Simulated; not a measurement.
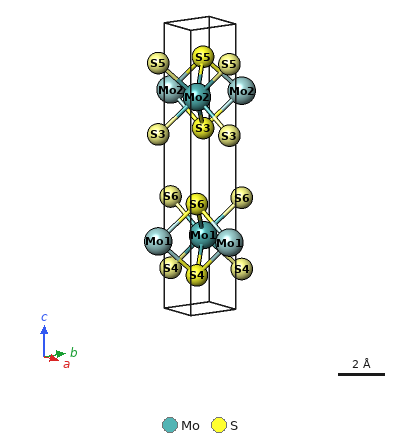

**Figure 1.** The structure as given in the input (ball-and-stick view of the cell of the calculation, seen slightly off an axis; neighbours outside the cell are drawn fainter; atoms are numbered from 1 in the order of the input). Near neighbours in the crystal (not all of them lie inside the picture): Mo has 6 S at 2.40 Å; S has 3 Mo at 2.40 Å.

Run report: MoS$_{2}$, geometry relaxation (part 1 of 2)

System: MoS$_{2}$ (P6₃/mmc, 6 atoms in the cell).
Method: DFT, PBE, plane-wave PAW, default files, scalar-relativistic, frozen cores, spin-polarised.

The structure derives from an entry of the Crystallography Open Database. It belongs to a series of runs on one base structure; here: ions relaxed at fixed cell. Figures and captions count atoms from 1; the log counts them from 0 in places.

Input file
```yaml
crystal:
  lattice:
    - [3.14, 0.0, 0.0]
    - [-1.57, 2.7193197679, 0.0]
    - [0.0, 0.0, 12.53]
  atoms:
    - { symbol: Mo, position: [0.3333333333, 0.6666666667, 0.25], spin: 2.0 }
    - { symbol: Mo, position: [0.6666666667, 0.3333333333, 0.75], spin: 2.0 }
    - { symbol: S, position: [0.3333333333, 0.6666666667, 0.625] }
    - { symbol: S, position: [0.6666666667, 0.3333333333, 0.125] }
    - { symbol: S, position: [0.3333333333, 0.6666666667, 0.875] }
    - { symbol: S, position: [0.6666666667, 0.3333333333, 0.375] }
magnetization:
  spin_polarized: true
kpoints:
  mp_grid: { grid: [12, 12, 3] }
scf:
  occupations: { method: fermi_dirac, width: 0.01 }
hamiltonian:
  xc: pbe
  pseudopotentials: { kind: paw, frozen_core: stored }
output:
  forces: true
  stress: true
  populations: true
  efg: { quadrupole_moments_barn: { Mo: -0.022, S: -0.0694 } }
  write_density: true
  write_potential: true
  elf: true
  volumetric_format: npy
relax:
  f_tol: 0.02
  max_steps: 60
```

Command:
```bash
dft run input.yaml --threads 2 --pin off --max-ram 4096MiB --backend cpu --events-out ev --progress --plain --runs-dir out
```

The program's output
```
Warning: output.stress: scf.convergence.dr2_threshold = 1e-7 eV (the SCF's general default) is looser than the 6e-10 eV advised for a printed stress (1e-10 eV for each atom of the cell: 6). What an SCF threshold leaves in a stress goes as its square root, and in the free energy as the threshold itself, and one threshold admits the most on a small cell: of the crystals measured, under no hybrid functional and no lock of the moments, on runs that ended without the residual-converged pass, on stresses that held no estimate of that error, the worst erred by over 100 MPa in a component at 1e-7 eV an atom and by under 5 at 1e-10. Every solve of this run answers to scf.convergence.dr2_threshold, and the tensor of one is reported: a single SCF on the reported geometry and on this run's grids (its basis.xc_grid and basis.ecutrho_ratio typed), with scf.convergence.dr2_threshold at 6e-10 eV or tighter, prints it and tightens no other solve. Else set scf.convergence.dr2_threshold to 6e-10 eV or tighter. The threshold is an SCF's pass mark: one that does not reach it within its budget of iterations ends unconverged, or closes short of it on a stop that the run arms, and scf.convergence.dr2_threshold's page says what that costs each kind of run
Mo: output.efg is read without spin–orbit coupling, which moves field gradients at and beside such atoms by some per cent and up to a factor of two; PAW files take it under magnetization.noncollinear and magnetization.spin_orbit
Engine: dft, aarch64-unknown-linux-gnu
Pseudopotentials: kind: paw
Pseudopotential: Mo, paw, valence charge 14, recommended cutoff 420 eV (normal), Mo.paw
Pseudopotential: S, paw, valence charge 6, recommended cutoff 420 eV (normal), S.paw
Functional definition: PBE
  parameter kappa = 0.804
  parameter beta = 0.06672455060314922
  exchange = pbe_x(kappa = kappa, mu = beta*pi^2/3)
  correlation = pbe_c(beta = beta)
Crystal: 6 atoms, lattice volume = 106.989 Å³
Basis set: ecut = 420 eV, 2057 PW (Γ), exchange–correlation on 48×48×180 points (8 copies of the dense FFT grid, shifted against one another)
Bands: 34, of which v1, the nominal top of the filled ones, is band 26 counted from 1 (25 counted from 0)
Symmetry: 24 space group operations
Space group: P63/mmc (ITA 194), of the structure as read, at distance tolerance 4.7e-5 Å
Magnetic group: BNS 194.263 (UNI 1493), of the structure as read, at distance tolerance 4.7e-5 Å
k-points: 38 of 432
Non-local potential: Mo, projectors of the file, l = 0: 3, l = 1: 2, l = 2: 2, l = 3: 1
Non-local potential: S, projectors of the file, l = 0: 2, l = 1: 2, l = 2: 2
PAW form: soft (Blöchl's): semilocal exchange-correlation on the pseudo side does not see the compensation charge
PAW one-centre angular grid: Mo, 590 points (default); XC on 64 Gauss nodes
PAW one-centre angular grid: S, 110 points (default); XC on 64 Gauss nodes
Initial density: superposition of atomic densities (chi_scale 0.1, normalization cell)
Starting moments: Σ|m| = 4 μB on 2 of 6 sites
Initial wavefunctions: pseudopotential atomic-orbital guess
Functional: x = pbe(κ = 0.804, μ = 0.2195149727645171), c = pbe(β = 0.06672455060314922)
SCF iter   1: F=—  HF=-13525.595144 eV  |F-HF|=—  |Δ(HF+E_count)|=         —  Δρ=6.00e-2 (↑6.00e-2 ↓3.32e-2)  dr2=7.67e0  dr2_m=9.80e-1  M=0.101 μB ∫|m|=1.934 μB  β_m=0.30  ethr=3.10e-3  ⟨swp⟩=7.4  Hψ=11825  notcnv=0
Mixer restart at iter 1: flushing history
preconditioner: auto → Kerker (q_TF=auto, 2.419 Å⁻¹)  [metal: Δε(μ)=0.011 eV  Ē_g=8.814 eV  σ=0.010 eV  W_gap=0.26  n_scr=26 (ndim 8)  ℏωp=21.5 eV  f_vac=0.003  D(μ)=0.82/eV (n_scr^D=4)]
spin=Collinear: Kerker preconditioning applied to the charge; magnetization (m = ρ↑ − ρ↓) channel mixes plain (no charge-response kernel on spin).
SCF iter   2: F=—  HF=-13525.047942 eV  |F-HF|=—  |Δ(HF+E_count)|=   5.47e-1  Δρ=4.20e-2 (↑4.20e-2 ↓2.35e-2)  dr2=3.12e0  dr2_m=5.50e-1  M=0.010 μB ∫|m|=1.664 μB  β_m=0.59  ethr=3.10e-3  ⟨swp⟩=2.8  Hψ=4982  notcnv=0  defer=174
SCF iter   3: F=—  HF=-13525.325226 eV  |F-HF|=—  |Δ(HF+E_count)|=   2.77e-1  Δρ=1.07e-2 (↑5.95e-3 ↓1.07e-2)  dr2=3.14e-1  dr2_m=4.24e-2  M=0.000 μB ∫|m|=0.783 μB  β_m=0.80  ethr=3.10e-3  ⟨swp⟩=2.9  Hψ=5160  notcnv=0  defer=174
SCF iter   4: F=—  HF=-13525.504397 eV  |F-HF|=—  |Δ(HF+E_count)|=   1.79e-1  Δρ=4.58e-3 (↑4.58e-3 ↓2.63e-3)  dr2=5.73e-2  dr2_m=6.94e-3  M=0.000 μB ∫|m|=0.309 μB  β_m=0.90  ethr=6.04e-4  ⟨swp⟩=3.1  Hψ=5211  notcnv=0  defer=182
SCF iter   5: F=—  HF=-13525.526890 eV  |F-HF|=—  |Δ(HF+E_count)|=         —  Δρ=1.29e-3 (↑1.29e-3 ↓1.25e-3)  dr2=8.24e-3  dr2_m=1.14e-3  M=0.000 μB ∫|m|=0.053 μB  β_m=0.90  ethr=1.10e-4  ⟨swp⟩=2.1  Hψ=4589  notcnv=0  defer=182
SCF iter   6: F=—  HF=-13525.527557 eV  |F-HF|=—  |Δ(HF+E_count)|=   6.67e-4  Δρ=4.98e-4 (↑4.98e-4 ↓4.05e-4)  dr2=1.72e-3  dr2_m=5.48e-5  M=0.000 μB ∫|m|=0.007 μB  β_m=0.95  ethr=1.59e-5  ⟨swp⟩=2.0  Hψ=3863  notcnv=0  defer=182
SCF iter   7: F=—  HF=-13525.527952 eV  |F-HF|=—  |Δ(HF+E_count)|=   3.95e-4  Δρ=1.48e-4 (↑1.09e-4 ↓1.48e-4)  dr2=2.71e-4  dr2_m=2.65e-6  M=0.000 μB ∫|m|=0.001 μB  β_m=0.97  ethr=3.31e-6  ⟨swp⟩=2.0  Hψ=4064  notcnv=0  defer=182
SCF iter   8: F=—  HF=-13525.528043 eV  |F-HF|=—  |Δ(HF+E_count)|=   9.04e-5  Δρ=8.56e-5 (↑8.56e-5 ↓3.19e-5)  dr2=3.61e-5  dr2_m=1.80e-6  M=0.000 μB ∫|m|=0.002 μB  β_m=0.99  ethr=5.20e-7  ⟨swp⟩=2.0  Hψ=3726  notcnv=0  defer=182
SCF iter   9: F=—  HF=-13525.528049 eV  |F-HF|=—  |Δ(HF+E_count)|=   6.26e-6  Δρ=1.56e-5 (↑8.35e-6 ↓1.56e-5)  dr2=9.88e-7  dr2_m=1.96e-8  M=0.000 μB ∫|m|=0.000 μB  β_m=0.99  ethr=6.95e-8  ⟨swp⟩=2.0  Hψ=3754  notcnv=0  defer=182
SCF iter  10: F=-13525.528049 eV  HF=-13525.528050 eV  |F-HF|=3.18e-7  |Δ(HF+E_count)|=   7.20e-7  Δρ=6.74e-6 (↑4.69e-6 ↓6.74e-6)  dr2=3.59e-7  dr2_m=1.54e-9  M=0.000 μB ∫|m|=0.000 μB  ethr=1.90e-9  ⟨swp⟩=6.7  Hψ=16109  notcnv=0
WARN: the starting moments were not kept: the SCF closed with an absolute magnetisation of 9.2e-5 μB, where they sum to 4 μB in size (2 sites). That is at most 0.1 of that sum. Measured as dr2_m measures the in/out step, that magnetisation stands 5.1e-10 eV from none, at or under the dr2_threshold of 1.0e-5 eV: it is no larger than a step whose dr2_m would equal this threshold. The system may hold no moment; this SCF shows only that its start led to no more than that. To try another start: raise the starting moments (crystal.atoms[].spin, magnetization.per_species, magnetization.initial_magnetization, or on a non-collinear deck that types none of these the spinor_matrix: blocks that start its atoms; where the total moment is fixed, keep their sum and leave initial_magnetization as it is; typed ones take the place of any that the run laid by itself, positive ones on a crystal's lanthanoids without a Hubbard term where scf.initial_density.shell_occupations: [] is typed) or, if the notice of its spin-set hold's release reads "site moments contracting" or "site moments show no strong build", lengthen the hold (scf.mixing.spin_hold: { on: { confirm: 4 } }). Each may lead to a state that holds a moment. A second SCF, from the converged charge density, with the starting moments and any scf.initial_density.shell_occupations laid on it anew, would have followed, and was not run: the deck does not ask for one (magnetization.retry_lost_moments is false, the default). To let it run, set magnetization.retry_lost_moments: true and run the deck again, where that key's refused combinations let it; where memory then withholds it, that run's warning says so.
SCF 1 converged in 10 iterations: F = -13525.528049 eV  dr2 = 3.59e-7
  greatest PAW one-centre occupation: 0.998 electrons in one spin orbital (limit 2), on the Mo atom at site 1 (counted from 0), in its partial waves of l = 0
relax step   1: F+E_penalty+E_count = -13525.52804926 eV  Δ(F+E_penalty+E_count) = +0.000e0 eV  max|allowed force component| = 1.324e-1 eV/Å  Δτ_max = 0.0000 Å  (10 SCF iters, dr2 threshold 1.00e-5 eV, accepted)
Initial density: handed on by an earlier stage of this run
Starting moments: Σ|m| = 4 μB on 2 of 6 sites; this step starts from the density that it was given
Initial wavefunctions: those handed on with the density
iter 1 solved again at ethr=9.88e-7 eV; its pass at ethr=3.10e-3 eV (dr2=5.14e-4 eV) is discarded
SCF iter   1: F=—  HF=-13525.529077 eV  |F-HF|=—  |Δ(HF+E_count)|=         —  Δρ=3.34e-4 (↑3.34e-4 ↓3.32e-4)  dr2=5.21e-4  dr2_m=9.89e-9  M=0.000 μB ∫|m|=0.000 μB  β_m=0.65  ethr=9.88e-7  ⟨swp⟩=2.0  Hψ=8521  notcnv=0  defer=184
preconditioner: auto → Resta (q_TF=auto, 2.419 Å⁻¹)  ε∞=7.9  [insulator: Δε(μ)=0.990 eV  Ē_g=8.184 eV  σ=0.010 eV  W_gap=1.00  n_scr=26 (ndim 8)  ℏωp=21.5 eV  f_vac=0.016  D(μ)=0.00/eV (n_scr^D=0)  ε∞_Penn≈7.9]
spin=Collinear: Resta preconditioning applied to the charge; magnetization (m = ρ↑ − ρ↓) channel mixes plain (no charge-response kernel on spin).
SCF iter   2: F=—  HF=-13525.529032 eV  |F-HF|=—  |Δ(HF+E_count)|=   4.51e-5  Δρ=1.61e-4 (↑1.60e-4 ↓1.61e-4)  dr2=1.04e-4  dr2_m=3.63e-9  M=0.000 μB ∫|m|=0.000 μB  β_m=0.55  ethr=9.88e-7  ⟨swp⟩=2.0  Hψ=3568  notcnv=0  defer=184
SCF iter   3: F=—  HF=-13525.529282 eV  |F-HF|=—  |Δ(HF+E_count)|=   2.50e-4  Δρ=1.16e-4 (↑1.15e-4 ↓1.16e-4)  dr2=9.41e-5  dr2_m=4.30e-10  M=0.000 μB ∫|m|=0.000 μB  β_m=0.78  ethr=2.00e-7  ⟨swp⟩=2.4  Hψ=3589  notcnv=0  defer=184
SCF iter   4: F=—  HF=-13525.529525 eV  |F-HF|=—  |Δ(HF+E_count)|=   2.44e-4  Δρ=3.76e-5 (↑3.76e-5 ↓3.65e-5)  dr2=1.75e-5  dr2_m=6.08e-10  M=0.000 μB ∫|m|=0.000 μB  β_m=0.89  ethr=1.81e-7  ⟨swp⟩=2.0  Hψ=4323  notcnv=0  defer=184
SCF iter   5: F=—  HF=-13525.529521 eV  |F-HF|=—  |Δ(HF+E_count)|=   4.89e-6  Δρ=1.50e-5 (↑1.48e-5 ↓1.50e-5)  dr2=1.65e-6  dr2_m=1.87e-11  M=0.000 μB ∫|m|=0.000 μB  β_m=0.94  ethr=3.37e-8  ⟨swp⟩=2.0  Hψ=3952  notcnv=0  defer=184
SCF iter   6: F=—  HF=-13525.529523 eV  |F-HF|=—  |Δ(HF+E_count)|=   2.47e-6  Δρ=3.87e-6 (↑3.84e-6 ↓3.87e-6)  dr2=1.21e-7  dr2_m=5.23e-13  M=0.000 μB ∫|m|=0.000 μB  β_m=0.97  ethr=3.16e-9  ⟨swp⟩=2.0  Hψ=3952  notcnv=0  defer=184
SCF iter   7: F=-13525.529523 eV  HF=-13525.529523 eV  |F-HF|=1.26e-10  |Δ(HF+E_count)|=   1.40e-7  Δρ=3.59e-7 (↑3.59e-7 ↓3.59e-7)  dr2=1.09e-9  dr2_m=1.06e-14  M=0.000 μB ∫|m|=0.000 μB  ethr=2.32e-10  ⟨swp⟩=6.2  Hψ=15924  notcnv=0
the starting moments were not kept: the SCF closed with an absolute magnetisation of 1.3e-7 μB, where they sum to 4 μB in size (2 sites). That is at most 0.1 of that sum. Measured as dr2_m measures the in/out step, that magnetisation stands 1.0e-15 eV from none, at or under the dr2_threshold of 1.1e-6 eV: it is no larger than a step whose dr2_m would equal this threshold.
SCF 2 converged in 7 iterations: F = -13525.529523 eV  dr2 = 1.09e-9
relax step   2: F+E_penalty+E_count = -13525.52952315 eV  Δ(F+E_penalty+E_count) = -1.474e-3 eV  max|allowed force component| = 5.467e-2 eV/Å  Δτ_max = 0.0096 Å  (7 SCF iters, dr2 threshold 1.09e-6 eV, accepted)
SCF iter   1: F=—  HF=-13525.529797 eV  |F-HF|=—  |Δ(HF+E_count)|=         —  Δρ=9.84e-5 (↑9.84e-5 ↓9.81e-5)  dr2=4.50e-5  dr2_m=3.34e-10  M=0.000 μB ∫|m|=0.000 μB  β_m=0.65  ethr=8.74e-7  ⟨swp⟩=2.4  Hψ=5775  notcnv=0  defer=184
preconditioner: auto → Resta (q_TF=auto, 2.419 Å⁻¹)  ε∞=7.9  [insulator: Δε(μ)=0.992 eV  Ē_g=8.204 eV  σ=0.010 eV  W_gap=1.00  n_scr=26 (ndim 8)  ℏωp=21.5 eV  f_vac=0.017  D(μ)=0.00/eV (n_scr^D=0)  ε∞_Penn≈7.9]
spin=Collinear: Resta preconditioning applied to the charge; magnetization (m = ρ↑ − ρ↓) channel mixes plain (no charge-response kernel on spin).
SCF iter   2: F=—  HF=-13525.529791 eV  |F-HF|=—  |Δ(HF+E_count)|=   5.73e-6  Δρ=4.76e-5 (↑4.73e-5 ↓4.76e-5)  dr2=9.06e-6  dr2_m=1.40e-10  M=0.000 μB ∫|m|=0.000 μB  β_m=0.55  ethr=8.65e-8  ⟨swp⟩=2.1  Hψ=4124  notcnv=0  defer=184
SCF iter   3: F=—  HF=-13525.529813 eV  |F-HF|=—  |Δ(HF+E_count)|=   2.14e-5  Δρ=3.40e-5 (↑3.39e-5 ↓3.40e-5)  dr2=8.13e-6  dr2_m=4.44e-12  M=0.000 μB ∫|m|=0.000 μB  β_m=0.78  ethr=1.74e-8  ⟨swp⟩=2.4  Hψ=3576  notcnv=0  defer=184
SCF iter   4: F=—  HF=-13525.529833 eV  |F-HF|=—  |Δ(HF+E_count)|=   2.06e-5  Δρ=1.12e-5 (↑1.12e-5 ↓1.09e-5)  dr2=1.51e-6  dr2_m=6.13e-11  M=0.000 μB ∫|m|=0.000 μB  β_m=0.89  ethr=1.56e-8  ⟨swp⟩=2.0  Hψ=4289  notcnv=0  defer=184
SCF iter   5: F=—  HF=-13525.529833 eV  |F-HF|=—  |Δ(HF+E_count)|=   3.89e-7  Δρ=4.54e-6 (↑4.46e-6 ↓4.54e-6)  dr2=1.47e-7  dr2_m=2.21e-12  M=0.000 μB ∫|m|=0.000 μB  β_m=0.94  ethr=2.90e-9  ⟨swp⟩=2.0  Hψ=3953  notcnv=0  defer=184
SCF iter   6: F=—  HF=-13525.529833 eV  |F-HF|=—  |Δ(HF+E_count)|=   2.59e-7  Δρ=1.22e-6 (↑1.20e-6 ↓1.22e-6)  dr2=1.19e-8  dr2_m=9.06e-14  M=0.000 μB ∫|m|=0.000 μB  β_m=0.97  ethr=2.83e-10  ⟨swp⟩=2.0  Hψ=3955  notcnv=0  defer=184
SCF iter   7: F=-13525.529833 eV  HF=-13525.529833 eV  |F-HF|=1.09e-11  |Δ(HF+E_count)|=   1.41e-8  Δρ=9.72e-8 (↑9.72e-8 ↓9.67e-8)  dr2=7.20e-11  dr2_m=1.18e-15  M=0.000 μB ∫|m|=0.000 μB  ethr=2.29e-11  ⟨swp⟩=5.5  Hψ=14522  notcnv=0
the starting moments were not kept: the SCF closed with an absolute magnetisation of 3.0e-8 μB, where they sum to 4 μB in size (2 sites). That is at most 0.1 of that sum. Measured as dr2_m measures the in/out step, that magnetisation stands 3.7e-17 eV from none, at or under the dr2_threshold of 1.0e-7 eV: it is no larger than a step whose dr2_m would equal this threshold.
SCF 3 converged in 7 iterations: F = -13525.529833 eV  dr2 = 7.20e-11
relax step   3: F+E_penalty+E_count = -13525.52983309 eV  Δ(F+E_penalty+E_count) = -3.099e-4 eV  max|allowed force component| = 6.034e-5 eV/Å  Δτ_max = 0.0028 Å  (7 SCF iters, accepted)
```

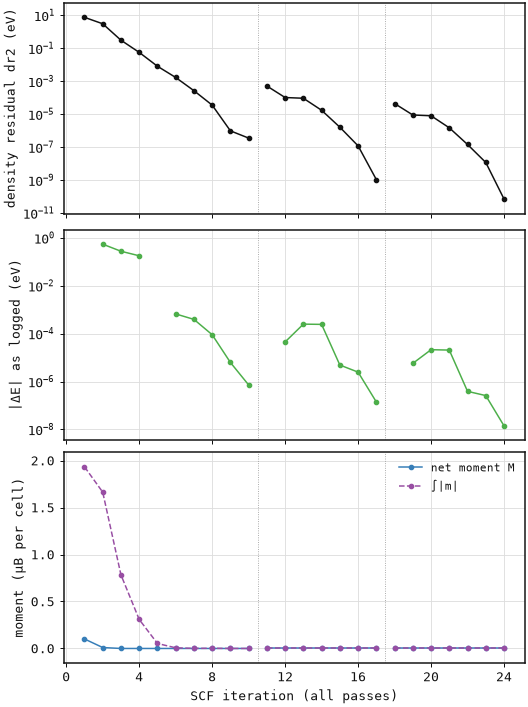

**Figure 2.** Convergence of the self-consistent field: density residual dr2, size of the energy change and magnetic moment against the SCF iteration. The dotted lines part the SCF passes of the relaxation: geometry steps, rejected trials and re-solves on a re-selected basis. The passes take 10, 7 and 7 iterations. The net moment goes from 0.1 to 0.0 μB per cell, and ∫|m| falls to zero.

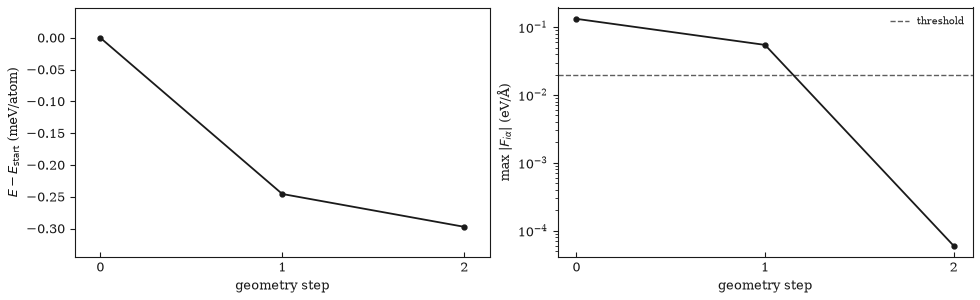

**Figure 3.** Progress of the relaxation, step by step (the first geometry is step 0 here and step 1 in the log). The largest moves, 0.007 Å, are those of S3, S4, S5 and S6. Mo stays in place. The cell doesn't change. Among the contacts that change: Mo1–S4 2.396 → 2.400 Å. The space group stays P6_3/mmc (No. 194). Over 2 geometry steps the energy falls by 0.3 meV per atom. The largest force component goes from 0.13 to under 0.0001 eV/Å. (Atoms are counted from 1 in the order of the input.)

```
NSCF: frozen V_eff on 38 k-points
the band table was solved once a step of the walk had ended and its energy, with any forces and stress, was formed, with the checks that follow a solve (12344 applications of the Hamiltonian). They found nothing against the state; the energy, forces and stress were not computed again (output.eigenvalues in the input reference)
SCF converged after 7 iterations
Magnetization: 0.0000 μB (26.0000 up, 26.0000 down)
Absolute magnetization: 0.0000 μB (∫|ρ↑−ρ↓|, with the PAW one-centre terms)
Spin contamination: 0.0000 ħ² per cell (⟨S²⟩ above its minimum at these occupations)
Per-site moments (μB) at R_I (Å): [(1.8672599346263413e-9, 0.9900766947686045), (1.8672599507385987e-9, 0.990076694768604), (3.1130714195365664e-10, 0.990076694768604), (3.1130703955185446e-10, 0.9900766947686045), (3.1130710963810216e-10, 0.990076694768605), (3.1130701761999127e-10, 0.9900766947686045)]
Free energy (F): -13525.529833 eV
Harris-Foulkes:  -13525.529833 eV  (|F-HF|=1.09e-11)
Internal energy: -13525.529833 eV  (E = F + TS)
E sigma→0 (E₀):  -13525.529833 eV
Fermi energy:    11.278083 eV
--- Per-component energies (eV) ---
  E_band       = -312.050963
  E_kinetic    = 1314.116147
  E_local      = -4044.905193  (includes V_loc(G=0)·N_el)
  E_nonlocal   = 398.467951
  E_hartree    = 1569.144181
  E_xc         = -757.876564
  E_vxc        = -811.192929  (∫ρ·V_xc dr)
  E_paw        = -8803.172697  (= ΣΔE_a)
  E_vpaw       = -306.824866  (= ΣTr[D̂ρ^β])
  E_aug_tail   = 0.000071  (compensation charges beyond the density's cutoff)
  E_ewald      = -3201.303729
  E_smearing   = -0.000000  (= −TS)
  E_closure    = 0.000000  (closes the sum)
  Σ components = -13525.529833   (vs F -13525.529833, Δ=0.00e0)
--- Forces (eV/Å), atoms counted from 1 ---
  atom   1  Mo    -0.00000000    -0.00000000     0.00000000
  atom   2  Mo     0.00000000     0.00000000     0.00000000
  atom   3  S      0.00000000     0.00000000    -0.00006034
  atom   4  S     -0.00000000    -0.00000000    -0.00006034
  atom   5  S      0.00000000     0.00000000     0.00006034
  atom   6  S      0.00000000    -0.00000000     0.00006034
  max |Σ_I F_I| component: 1.39e-17 eV/Å
--- Stress (GPa, compression-positive) ---
        4.478551       0.000000       0.000000
       -0.000000       4.478551       0.000000
        0.000000       0.000000       2.277119
  P = ⅓ Tr σ = 3.7447 GPa (37.447 kbar)
```

Run time: the run behind this (6 atoms in its input) needed 56 s of wall time on 2 threads of Arm Neoverse N1, with a peak memory of 0.54 GiB. The host was shared, so the time is rough. The program was a development build.
